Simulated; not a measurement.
# Li_Mg in MgO (Fm-3m), charge +1

One charge state (+1) of a substitutional impurity in MgO (Fm-3m), run in a cell of 54 host atoms with 1 Mg taken out and 1 Li put in.

Calculated with an electronic-structure code; plane-wave PAW DFT, r2SCAN; relaxation and single points of a defect supercell at fixed charge in a uniform background.

**1. Set-up**

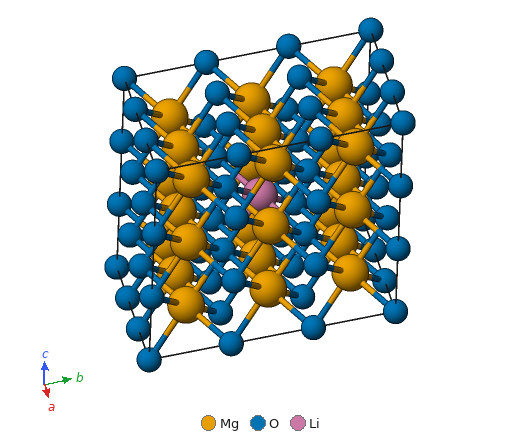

The cell as given, slightly off an axis (magnesium orange, oxygen blue, lithium pink). Bonds to atoms that aren't drawn are left out. Some periodic images of atoms are drawn too.

The cell holds 54 atoms: 26 Mg, 27 O and 1 Li. Cell: a = 8.925 Å, b = 8.925 Å, c = 8.925 Å, α = 60.0°, β = 60.0°, γ = 60.0°. It derives from MgO (space group Fm-3m). Nearest the centre at fractional (0.667, 0.667, 0.333): Li51 at 0.00 Å, O28 at 2.10 Å, O44 at 2.10 Å, O32 at 2.10 Å, O34 at 2.10 Å, O46 at 2.10 Å, O50 at 2.10 Å, Mg9 at 2.98 Å. The cell carries charge +1.

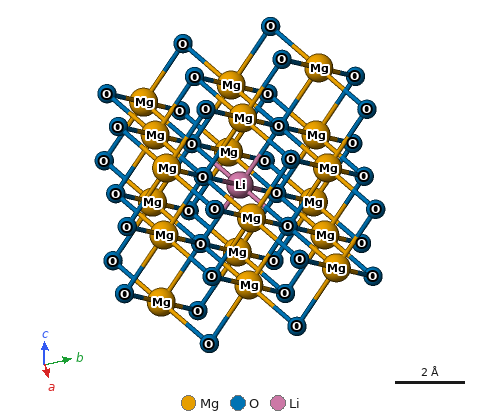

The atoms within 5 Å of the centre.

Screening for the image-charge correction: ε∞ = 3.24, ε0 = 10.37, from a response run on this crystal (DFPT, PBEsol) at that run's own cell.

The cell's shortest repeat is 8.9 Å.

**2. Relaxation, r2SCAN**

Random displacements of about 0.05 Å break the site symmetry at the start, so that the relaxation can reach a distorted minimum if there is one. Forces are taken at one point at (¼, ¼, ¼). The cell holds 1 electron fewer than the neutral one, with a uniform background that keeps it neutral on the whole.

A first try with fixed occupations did not converge (100 cycles in all, 75 s). This run has a Fermi–Dirac width of 0.01 eV.

The input, qp1.relax_smeared/input.yaml:

```yaml
crystal:
  lattice:
    - [0.0, 6.31124291, 6.31124291]
    - [6.31124291, 0.0, 6.31124291]
    - [6.31124291, 6.31124291, 0.0]
  atoms:
    - { symbol: Mg, position: [0.0, 0.0, 0.0] }
    - { symbol: O, position: [0.16666667, 0.16666667, 0.16666667] }
    - { symbol: Mg, position: [0.0, 0.0, 0.33333333] }
    - { symbol: O, position: [0.16666667, 0.16666667, 0.5] }
    - { symbol: Mg, position: [0.0, 0.0, 0.66666667] }
    - { symbol: O, position: [0.16666667, 0.16666667, 0.83333333] }
    - { symbol: Mg, position: [0.0, 0.33333333, 0.0] }
    - { symbol: O, position: [0.16666667, 0.5, 0.16666667] }
    - { symbol: Mg, position: [0.0, 0.33333333, 0.33333333] }
    - { symbol: O, position: [0.16666667, 0.5, 0.5] }
    - { symbol: Mg, position: [0.0, 0.33333333, 0.66666667] }
    - { symbol: O, position: [0.16666667, 0.5, 0.83333333] }
    - { symbol: Mg, position: [0.0, 0.66666667, 0.0] }
    - { symbol: O, position: [0.16666667, 0.83333333, 0.16666667] }
    - { symbol: Mg, position: [0.0, 0.66666667, 0.33333333] }
    - { symbol: O, position: [0.16666667, 0.83333333, 0.5] }
    - { symbol: Mg, position: [0.0, 0.66666667, 0.66666667] }
    - { symbol: O, position: [0.16666667, 0.83333333, 0.83333333] }
    - { symbol: Mg, position: [0.33333333, 0.0, 0.0] }
    - { symbol: O, position: [0.5, 0.16666667, 0.16666667] }
    - { symbol: Mg, position: [0.33333333, 0.0, 0.33333333] }
    - { symbol: O, position: [0.5, 0.16666667, 0.5] }
    - { symbol: Mg, position: [0.33333333, 0.0, 0.66666667] }
    - { symbol: O, position: [0.5, 0.16666667, 0.83333333] }
    - { symbol: Mg, position: [0.33333333, 0.33333333, 0.0] }
    - { symbol: O, position: [0.5, 0.5, 0.16666667] }
    - { symbol: Mg, position: [0.33333333, 0.33333333, 0.33333333] }
    - { symbol: O, position: [0.5, 0.5, 0.5] }
    - { symbol: Mg, position: [0.33333333, 0.33333333, 0.66666667] }
    - { symbol: O, position: [0.5, 0.5, 0.83333333] }
    - { symbol: Mg, position: [0.33333333, 0.66666667, 0.0] }
    - { symbol: O, position: [0.5, 0.83333333, 0.16666667] }
    - { symbol: Mg, position: [0.33333333, 0.66666667, 0.33333333] }
    - { symbol: O, position: [0.5, 0.83333333, 0.5] }
    - { symbol: Mg, position: [0.33333333, 0.66666667, 0.66666667] }
    - { symbol: O, position: [0.5, 0.83333333, 0.83333333] }
    - { symbol: Mg, position: [0.66666667, 0.0, 0.0] }
    - { symbol: O, position: [0.83333333, 0.16666667, 0.16666667] }
    - { symbol: Mg, position: [0.66666667, 0.0, 0.33333333] }
    - { symbol: O, position: [0.83333333, 0.16666667, 0.5] }
    - { symbol: Mg, position: [0.66666667, 0.0, 0.66666667] }
    - { symbol: O, position: [0.83333333, 0.16666667, 0.83333333] }
    - { symbol: Mg, position: [0.66666667, 0.33333333, 0.0] }
    - { symbol: O, position: [0.83333333, 0.5, 0.16666667] }
    - { symbol: Mg, position: [0.66666667, 0.33333333, 0.33333333] }
    - { symbol: O, position: [0.83333333, 0.5, 0.5] }
    - { symbol: Mg, position: [0.66666667, 0.33333333, 0.66666667] }
    - { symbol: O, position: [0.83333333, 0.5, 0.83333333] }
    - { symbol: Mg, position: [0.66666667, 0.66666667, 0.0] }
    - { symbol: O, position: [0.83333333, 0.83333333, 0.16666667] }
    - { symbol: Li, position: [0.66666667, 0.66666667, 0.33333333] }
    - { symbol: O, position: [0.83333333, 0.83333333, 0.5] }
    - { symbol: Mg, position: [0.66666667, 0.66666667, 0.66666667] }
    - { symbol: O, position: [0.83333333, 0.83333333, 0.83333333] }
  host:
    repeats: [3, 3, 3]
    atoms:
      - { symbol: Mg, position: [0.0, 0.0, 0.0] }
      - { symbol: O, position: [0.5, 0.5, 0.5] }
total_charge: 1
basis:
  ecutwfc: 500
  xc_grid: 2
hamiltonian:
  xc: r2scan
  pseudopotentials: { kind: paw, paw: { folder: soft_1 } }
kpoints:
  mp_grid: { grid: [1, 1, 1], shift: [0.25, 0.25, 0.25] }
scf:
  occupations: { method: fermi_dirac, width: 0.01 }
  max_iter: 100
output:
  forces: true
  charged_corrections:
    epsilon: 3.24
    static_epsilon: 10.37
    defect_position: [0.666667, 0.666667, 0.333333]
relax:
  f_tol: 0.02
  max_steps: 80
  random_displacement: { amplitude: 0.05, seed: 3693 }
checkpoint:
  write: "../qp1.relax_smeared.run"
  compress: false
  write_wavefunctions: true
  write_every: 100000
```

Launch:

```sh
> dft run input.yaml --threads 4 --pin off --max-ram 7536MiB --backend cpu --events-out ev --progress --plain --runs-dir out
```

Numbers of over 12 decimals in the logs are rounded to 6 here.

What it wrote:

```text
[... repeated set-up lines and file paths are left out, and long positions are rounded to six places ...]
Engine: dft, x86_64-unknown-linux-gnu
Pseudopotentials: kind: paw
Pseudopotential: Mg, paw, valence charge 10, recommended cutoff 500 eV (meta_gga), soft_1/Mg.paw
Pseudopotential: O, paw, valence charge 6, recommended cutoff 500 eV (meta_gga), soft_1/O.paw
Pseudopotential: Li, paw, valence charge 3, recommended cutoff 500 eV (meta_gga), soft_1/Li.paw
Functional definition: r2SCAN
  parameter k0 = 0.174
  parameter k1 = 0.065
  parameter a1 = 4.9479
  exchange = r2scan_x(k0 = k0, k1 = k1, a1 = a1)
  correlation = r2scan_c
Crystal: 54 atoms, lattice volume = 502.776 Å³
Basis set: ecut = 500 eV, 12675 PW (Γ), exchange–correlation on 144×144×144 points (8 copies of the dense FFT grid, shifted against one another)
Bands: 266, of which v1, the nominal top of the filled ones, is band 212 counted from 1 (211 counted from 0)
Symmetry: 1 space group operations
k-points: 1
Non-local potential: Mg, projectors of the file, l = 0: 3, l = 1: 2, l = 2: 1
Non-local potential: O, projectors of the file, l = 0: 2, l = 1: 2, l = 2: 1
Non-local potential: Li, projectors of the file, l = 0: 3, l = 1: 2, l = 2: 1
PAW form: soft (Blöchl's): semilocal exchange-correlation on the pseudo side does not see the compensation charge
PAW frozen core: Mg, regenerated for the run's functional (the file was generated under x = pbe(κ = 0.804, μ = 0.219515), c = pbe(β = 0.066725))
PAW frozen core: O, regenerated for the run's functional (the file was generated under x = pbe(κ = 0.804, μ = 0.219515), c = pbe(β = 0.066725))
PAW one-centre angular grid: Mg, 302 points (default); XC on 224 Gauss nodes
PAW one-centre angular grid: O, 302 points (default); XC on 160 Gauss nodes
PAW one-centre angular grid: Li, 302 points (default); XC on 295 of its mesh's 2161 points in the sphere
Initial density: superposition of atomic densities (chi_scale 0.1, normalization cell, long waves kept (reshape's long-wave potential 0.20 eV rms))
Initial wavefunctions: pseudopotential atomic-orbital guess
Functional: x = r2scan, c = r2scan; τ floored in thin density (d = 2e-4 eV/Å³)
SCF iter   1: F=—  HF=-65724.741684 eV  |F-HF|=—  |Δ(HF+E_count)|=         —  Δρ=8.62e-2  dr2=2.04e1  dr2_τ=1.74e0  ethr=3.10e-3  ⟨swp⟩=6.0  Hψ=1006  notcnv=0  defer=9
preconditioner: auto → Resta (q_TF=auto, 2.652 Å⁻¹)  ε∞=3.1  [insulator: Δε(μ)=0.038 eV  Ē_g=16.744 eV  σ=0.010 eV  W_gap=0.74  n_scr=168 (ndim 8)  ℏωp=24.2 eV  f_vac=0.000  D(μ)=45.43/eV (n_scr^D=536)  ε∞_Penn≈3.1]
SCF iter   2: F=—  HF=-65731.316149 eV  |F-HF|=—  |Δ(HF+E_count)|=    6.57e0  Δρ=4.73e-2  dr2=8.33e0  dr2_τ=4.49e-1  ethr=3.10e-3  ⟨swp⟩=2.0  Hψ=501  notcnv=0  defer=44
SCF iter   3: F=—  HF=-65734.212462 eV  |F-HF|=—  |Δ(HF+E_count)|=    2.90e0  Δρ=3.46e-2  dr2=5.82e0  dr2_τ=4.74e-1  ethr=1.96e-3  ⟨swp⟩=3.0  Hψ=318  notcnv=0  defer=44
SCF iter   4: F=—  HF=-65735.009870 eV  |F-HF|=—  |Δ(HF+E_count)|=   7.97e-1  Δρ=2.07e-2  dr2=2.34e0  dr2_τ=1.53e-1  ethr=1.37e-3  ⟨swp⟩=3.0  Hψ=336  notcnv=0  defer=44
SCF iter   5: F=—  HF=-65735.020433 eV  |F-HF|=—  |Δ(HF+E_count)|=   1.06e-2  Δρ=1.43e-2  dr2=1.15e0  dr2_τ=6.04e-2  ethr=5.51e-4  ⟨swp⟩=2.0  Hψ=315  notcnv=0  defer=44
SCF iter   6: F=—  HF=-65734.975862 eV  |F-HF|=—  |Δ(HF+E_count)|=   4.46e-2  Δρ=5.22e-3  dr2=1.73e-1  dr2_τ=6.75e-3  ethr=2.71e-4  ⟨swp⟩=2.0  Hψ=313  notcnv=0  defer=44
SCF iter   7: F=—  HF=-65734.982153 eV  |F-HF|=—  |Δ(HF+E_count)|=   6.29e-3  Δρ=4.39e-3  dr2=1.30e-1  dr2_τ=8.61e-3  ethr=4.09e-5  ⟨swp⟩=2.0  Hψ=314  notcnv=0  defer=44
SCF iter   8: F=—  HF=-65734.977687 eV  |F-HF|=—  |Δ(HF+E_count)|=   4.47e-3  Δρ=2.14e-3  dr2=3.41e-2  dr2_τ=1.41e-3  ethr=3.07e-5  ⟨swp⟩=2.0  Hψ=275  notcnv=0  defer=44
SCF iter   9: F=—  HF=-65734.977714 eV  |F-HF|=—  |Δ(HF+E_count)|=   2.73e-5  Δρ=1.58e-3  dr2=2.33e-2  dr2_τ=8.14e-4  ethr=8.04e-6  ⟨swp⟩=2.0  Hψ=275  notcnv=0  defer=44
SCF iter  10: F=—  HF=-65734.976575 eV  |F-HF|=—  |Δ(HF+E_count)|=   1.14e-3  Δρ=7.30e-4  dr2=8.26e-3  dr2_τ=1.17e-4  ethr=5.50e-6  ⟨swp⟩=2.0  Hψ=230  notcnv=0  defer=44
SCF iter  11: F=—  HF=-65734.976500 eV  |F-HF|=—  |Δ(HF+E_count)|=   7.49e-5  Δρ=3.90e-4  dr2=1.33e-3  dr2_τ=5.75e-5  ethr=1.95e-6  ⟨swp⟩=2.0  Hψ=269  notcnv=0  defer=44
SCF iter  12: F=—  HF=-65734.976369 eV  |F-HF|=—  |Δ(HF+E_count)|=   1.31e-4  Δρ=3.82e-4  dr2=7.79e-4  dr2_τ=5.23e-5  ethr=3.14e-7  ⟨swp⟩=2.0  Hψ=307  notcnv=0  defer=44
SCF iter  13: F=—  HF=-65734.976308 eV  |F-HF|=—  |Δ(HF+E_count)|=   6.08e-5  Δρ=1.37e-4  dr2=1.07e-4  dr2_τ=5.91e-6  ethr=1.84e-7  ⟨swp⟩=2.0  Hψ=307  notcnv=0  defer=44
SCF iter  14: F=—  HF=-65734.976316 eV  |F-HF|=—  |Δ(HF+E_count)|=   7.74e-6  Δρ=5.22e-5  dr2=2.82e-5  dr2_τ=1.04e-6  ethr=2.52e-8  ⟨swp⟩=2.0  Hψ=278  notcnv=0  defer=44
SCF iter  15: F=-65734.976309 eV  HF=-65734.976316 eV  |F-HF|=7.57e-6  |Δ(HF+E_count)|=   4.46e-7  Δρ=4.12e-5  dr2=1.00e-5  dr2_τ=6.44e-7  ethr=2.36e-9  ⟨swp⟩=3.0  Hψ=695  notcnv=0
SCF 1 converged in 15 iterations: F = -65734.976309 eV  dr2 = 1.00e-5
  greatest PAW one-centre occupation: 1.000 electrons in one spin orbital (limit 2), on the Mg atom at site 42 (counted from 0), in its partial waves of l = 0
relax step   1: F+E_penalty+E_count = -65734.97630870 eV  Δ(F+E_penalty+E_count) = +0.000e0 eV  max|allowed force component| = 1.123e0 eV/Å  Δτ_max = 0.0000 Å  (15 SCF iters, dr2 threshold 1.00e-5 eV, accepted)
[... the SCF cycles and remarks between the steps are left out from here to the last step ...]
relax step   2: F+E_penalty+E_count = -65735.63786734 eV  Δ(F+E_penalty+E_count) = -6.616e-1 eV  max|allowed force component| = 7.582e-1 eV/Å  Δτ_max = 0.0493 Å  (9 SCF iters, dr2 threshold 7.88e-5 eV, accepted)
relax step   3: F+E_penalty+E_count = -65736.03503903 eV  Δ(F+E_penalty+E_count) = -3.972e-1 eV  max|allowed force component| = 3.397e-2 eV/Å  Δτ_max = 0.0593 Å  (10 SCF iters, dr2 threshold 3.59e-5 eV, accepted)
relax step   4: F+E_penalty+E_count = -65736.03504838 eV  Δ(F+E_penalty+E_count) = -9.343e-6 eV  max|allowed force component| = 3.273e-2 eV/Å  Δτ_max = 0.0000 Å  (6 SCF iters, accepted)
SCF iter   1: F=—  HF=-65736.035648 eV  |F-HF|=—  |Δ(HF+E_count)|=         —  Δρ=6.96e-4  dr2=2.54e-3  dr2_τ=4.45e-3  ethr=5.26e-6  ⟨swp⟩=6.0  Hψ=614  notcnv=0  defer=44
SCF iter   2: F=—  HF=-65736.035383 eV  |F-HF|=—  |Δ(HF+E_count)|=   2.65e-4  Δρ=3.55e-4  dr2=4.22e-4  dr2_τ=6.82e-5  ethr=5.99e-7  ⟨swp⟩=2.0  Hψ=315  notcnv=0  defer=44
SCF iter   3: F=—  HF=-65736.035389 eV  |F-HF|=—  |Δ(HF+E_count)|=   5.56e-6  Δρ=1.89e-4  dr2=2.34e-4  dr2_τ=9.45e-6  ethr=9.95e-8  ⟨swp⟩=2.0  Hψ=261  notcnv=0  defer=44
SCF iter   4: F=—  HF=-65736.035396 eV  |F-HF|=—  |Δ(HF+E_count)|=   7.46e-6  Δρ=8.28e-5  dr2=5.83e-5  dr2_τ=4.01e-6  ethr=5.52e-8  ⟨swp⟩=3.0  Hψ=438  notcnv=0  defer=44
SCF iter   5: F=—  HF=-65736.035974 eV  |F-HF|=—  |Δ(HF+E_count)|=   5.78e-4  Δρ=5.79e-5  dr2=2.86e-5  dr2_τ=1.37e-6  ethr=1.37e-8  ⟨swp⟩=2.0  Hψ=238  notcnv=0  defer=44
SCF iter   6: F=—  HF=-65736.035974 eV  |F-HF|=—  |Δ(HF+E_count)|=   3.79e-7  Δρ=4.14e-5  dr2=1.64e-5  dr2_τ=7.80e-7  ethr=6.73e-9  ⟨swp⟩=2.0  Hψ=223  notcnv=0  defer=44
SCF iter   7: F=—  HF=-65736.035973 eV  |F-HF|=—  |Δ(HF+E_count)|=   1.13e-6  Δρ=1.33e-5  dr2=2.79e-6  dr2_τ=5.10e-8  ethr=3.86e-9  ⟨swp⟩=1.0  Hψ=222  notcnv=0  defer=44
SCF iter   8: F=—  HF=-65736.035972 eV  |F-HF|=—  |Δ(HF+E_count)|=   3.01e-7  Δρ=8.70e-6  dr2=8.15e-7  dr2_τ=2.80e-8  ethr=6.58e-10  ⟨swp⟩=2.0  Hψ=264  notcnv=0  defer=44
SCF iter   9: F=—  HF=-65736.035972 eV  |F-HF|=—  |Δ(HF+E_count)|=   9.66e-8  Δρ=3.91e-6  dr2=1.85e-7  dr2_τ=7.25e-9  ethr=1.92e-10  ⟨swp⟩=2.0  Hψ=277  notcnv=0  defer=44
SCF iter  10: F=-65736.035972 eV  HF=-65736.035972 eV  |F-HF|=2.55e-8  |Δ(HF+E_count)|=   2.08e-8  Δρ=2.25e-6  dr2=3.97e-8  dr2_τ=2.54e-9  ethr=2.36e-11  ⟨swp⟩=3.0  Hψ=695  notcnv=0
SCF 5 converged in 10 iterations: F = -65736.035972 eV  dr2 = 3.97e-8
relax step   5: F+E_penalty+E_count = -65736.03597210 eV  Δ(F+E_penalty+E_count) = -9.237e-4 eV  max|allowed force component| = 9.998e-3 eV/Å  Δτ_max = 0.0043 Å  (10 SCF iters, accepted)
NSCF: frozen V_eff on 1 k-points
the band table was solved once a step of the walk had ended and its energy, with any forces and stress, was formed, with the checks that follow a solve (1005 applications of the Hamiltonian). They found nothing against the state; [...]
iter 1 solved again at ethr=9.42e-12 eV; its pass at ethr=3.10e-3 eV (dr2=4.00e-8 eV) is discarded
SCF iter   1: F=—  HF=-65736.035972 eV  |F-HF|=—  |Δ(HF+E_count)|=         —  Δρ=2.25e-6  dr2=3.97e-8  dr2_τ=2.53e-9  ethr=9.42e-12  ⟨swp⟩=1.0  Hψ=738  notcnv=0
SCF iter   2: F=-65736.035972 eV  HF=-65736.035972 eV  |F-HF|=1.19e-8  |Δ(HF+E_count)|=  5.09e-10  Δρ=1.11e-6  dr2=1.85e-8  dr2_τ=7.03e-10  ethr=9.35e-12  ⟨swp⟩=3.0  Hψ=544  notcnv=0
SCF 6 converged in 2 iterations: F = -65736.035972 eV  dr2 = 1.85e-8
NSCF: frozen V_eff on 1 k-points
the band table was solved once a step of the walk had ended and its energy, with any forces and stress, was formed, with the checks that follow a solve (785 applications of the Hamiltonian). They found nothing against the state; [...]
SCF converged after 2 iterations
Free energy (F): -65736.035972 eV
Harris-Foulkes:  -65736.035972 eV  (|F-HF|=1.19e-8)
Internal energy: -65736.008246 eV  (E = F + TS)
E sigma→0 (E₀):  -65736.022109 eV
Entropy (-TS):   -0.027726 eV (-0.513 meV/atom)
Fermi energy:    7.381180 eV
--- Per-component energies (eV) ---
  E_band       = -8293.808752
  E_kinetic    = 6525.299986
  E_local      = -44972.967722  (includes V_loc(G=0)·N_el)
  E_nonlocal   = 6444.968679
  E_hartree    = 15002.898668
  E_xc         = -2633.729317
  E_vxc        = -3794.966172  (∫ρ·V_xc dr)
  E_paw        = -12387.221019  (= ΣΔE_a)
  E_vpaw       = -2745.324810  (= ΣTr[D̂ρ^β])
  E_aug_tail   = 0.007963  (compensation charges beyond the density's cutoff)
  E_vtau       = 243.374331  (kinetic-family band-sum trace: ∫τ·v_τ [+ j·A + Jᵃ·Aᵃ] dr)
  E_ewald      = -33713.721664
  E_core_change = -1.543820  (= ΣΔE_core)
  E_smearing   = -0.027726  (= −TS)
  E_closure    = -0.000000  (closes the sum)
  E_deformation_potential = 18.180670  (in the stress; not in F)
  Σ components = -65736.035972   (vs F -65736.035972, Δ=0.00e0)
--- Forces (eV/Å), atoms counted from 1 ---
  atom   1  Mg     0.00824815     0.00656850    -0.00101961
  atom   2  O     -0.00140220    -0.00079992     0.00153297
  [... 25 atoms left out ...]
  atom  28  O      0.00291823     0.00664549    -0.00508974
  [... 3 atoms left out ...]
  atom  32  O      0.00109772    -0.00152788     0.00554679
  [... 1 atom left out ...]
  atom  34  O      0.00489583    -0.00207529    -0.00353482
  atom  35  Mg    -0.00958823     0.00179378     0.00778657
  [... 8 atoms left out ...]
  atom  44  O     -0.00273723     0.00140908     0.00316932
  [... 1 atom left out ...]
  atom  46  O     -0.00143337     0.00276387    -0.00649415
  atom  47  Mg     0.00114691    -0.00566981     0.00784839
  [... 2 atoms left out ...]
  atom  50  O     -0.00395317    -0.00581680     0.00193359
  atom  51  Li    -0.00018792    -0.00132843     0.00023707
  [... 1 atom left out ...]
  atom  53  Mg     0.00281883    -0.00123557    -0.00295071
  [... 1 atom left out ...]
  max |Σ_I F_I| component: 2.34e-2 eV/Å
--- Charged-cell corrections in eV (Makov–Payne, q = +1.000 e, ε = 10.370) ---
  F (periodic)     = -65736.035972  (uncorrected; the corrections below are reported, never added to it)
  E_corr1          = +0.252188  (monopole, q²α_M/2εL)
  F Makov-Payne    = -65735.783784  (F + E_corr1; no measured alignment; for a localised charge, not one spread in a band: unchecked)
  no potential alignment in this run, which stands beside a crystal: run the host's input off dft write-host-input, and read the two finished runs by dft place-levels (neither reads a slab, a wire or a sheet, whose cell leaves a vacuum)
--- Band table (eV) ---
  k-point 0: bands = ["-67.4676", "-67.4667", "-67.4651", "-67.4649", [... 258 left out ...] "20.9368", "20.9995", "21.2175", "21.2534"]
--- Relaxed structure (5 steps of the walk, 5 accepted, 0 SCFs on fresh bases) ---
  F+E_penalty+E_count = -65736.03597210 eV   max|allowed force component| = 9.998e-3 eV/Å
  atoms:
    - { symbol: Mg, position: [-0.000245, 0.000311, 0.000962] }
    - { symbol: O, position: [0.166158, 0.166743, 0.167773] }
    [... 25 atoms left out ...]
    - { symbol: O, position: [0.495563, 0.496181, 0.504826] }
    [... 3 atoms left out ...]
    - { symbol: O, position: [0.495550, 0.837241, 0.163732] }
    [... 1 atom left out ...]
    - { symbol: O, position: [0.495656, 0.837287, 0.504906] }
    - { symbol: Mg, position: [0.336262, 0.666757, 0.664209] }
    [... 8 atoms left out ...]
    - { symbol: O, position: [0.836698, 0.496141, 0.163709] }
    [... 1 atom left out ...]
    - { symbol: O, position: [0.836755, 0.496229, 0.504888] }
    - { symbol: Mg, position: [0.666126, 0.336893, 0.664185] }
    [... 2 atoms left out ...]
    - { symbol: O, position: [0.836768, 0.837305, 0.163799] }
    - { symbol: Li, position: [0.666173, 0.666689, 0.334374] }
    [... 1 atom left out ...]
    - { symbol: Mg, position: [0.666216, 0.666748, 0.664471] }
    [... 1 atom left out ...]
```

Elapsed: 69 s, on 4 threads of Intel Xeon Platinum 8259CL at 2.50GHz (Skylake/Cascade Lake), shared host; peak memory 1.5 GiB.

Step by step:

```tsv
step	energy less that of the first step (eV)	largest force component (eV/Å)
1	0.0000	1.1228
2	-0.6616	0.7582
3	-1.0587	0.0340
4	-1.0587	0.0327
5	-1.0597	0.0100
```

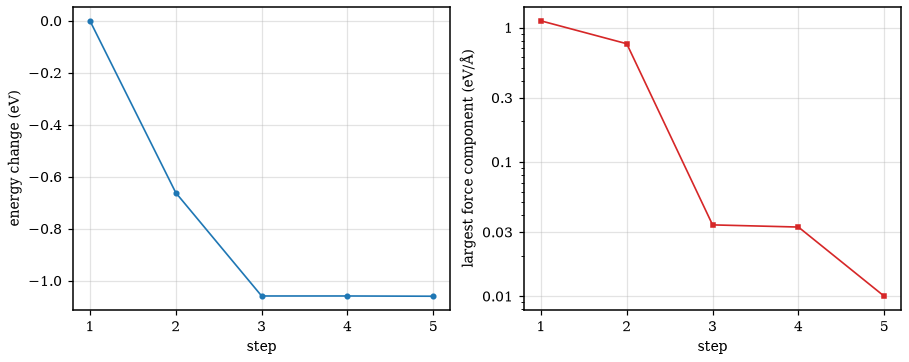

Energy and largest force along the relaxation.

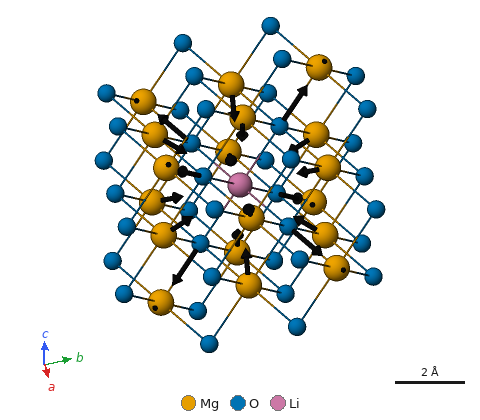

Displacements in the relaxation from the typed sites near the centre, exaggerated, the mean shift taken out; the longest in the cell stands for 0.05 Å.

The atoms that moved most (Å, from the sites as typed, ahead of the random displacement, the mean shift of all atoms taken out):

```tsv
atom	dx	dy	dz	length
O44	-0.050	-0.001	0.000	0.050
O32	-0.001	-0.050	-0.001	0.050
O50	0.000	0.001	0.050	0.050
O46	0.000	0.049	0.001	0.049
O34	0.049	0.000	0.000	0.049
O28	0.000	-0.001	-0.049	0.049
Mg21	-0.023	0.022	0.000	0.032
Mg9	0.022	-0.023	0.000	0.032
```

The largest force component ends at 0.0100 eV/Å, within the tolerance of 0.02 eV/Å. The energy fell by 1.06 eV, counted from the randomly displaced start.

Neighbours of Li51 at the end:

```tsv
atom	distance (Å)
O46	2.153
O28	2.153
O34	2.153
O50	2.153
O44	2.153
O32	2.154
Mg9	2.943
Mg21	2.943
Mg47	2.944
Mg37	2.944
Mg35	2.944
Mg13	2.944
Mg15	2.946
Mg45	2.946
Mg39	2.947
Mg33	2.947
```

(Continued in part 2 of 2.)

[Logs are printed without paths, hosts, clocks, repeated set-up lines and the standing remarks that a program may print on its own settings, such as how far it seeks lower states.]

[Hosts, paths, dates, database ids (printed as entryN), source tags and the programs' standing remarks are cut or masked in the printed files.]

[A defect's name tells the site on which it was built; relaxed atoms can leave that site.]

[For some hosts the program warned that the k-mesh of the response run may be too coarse for force constants and the static dielectric constant; such warnings are not shown here.]
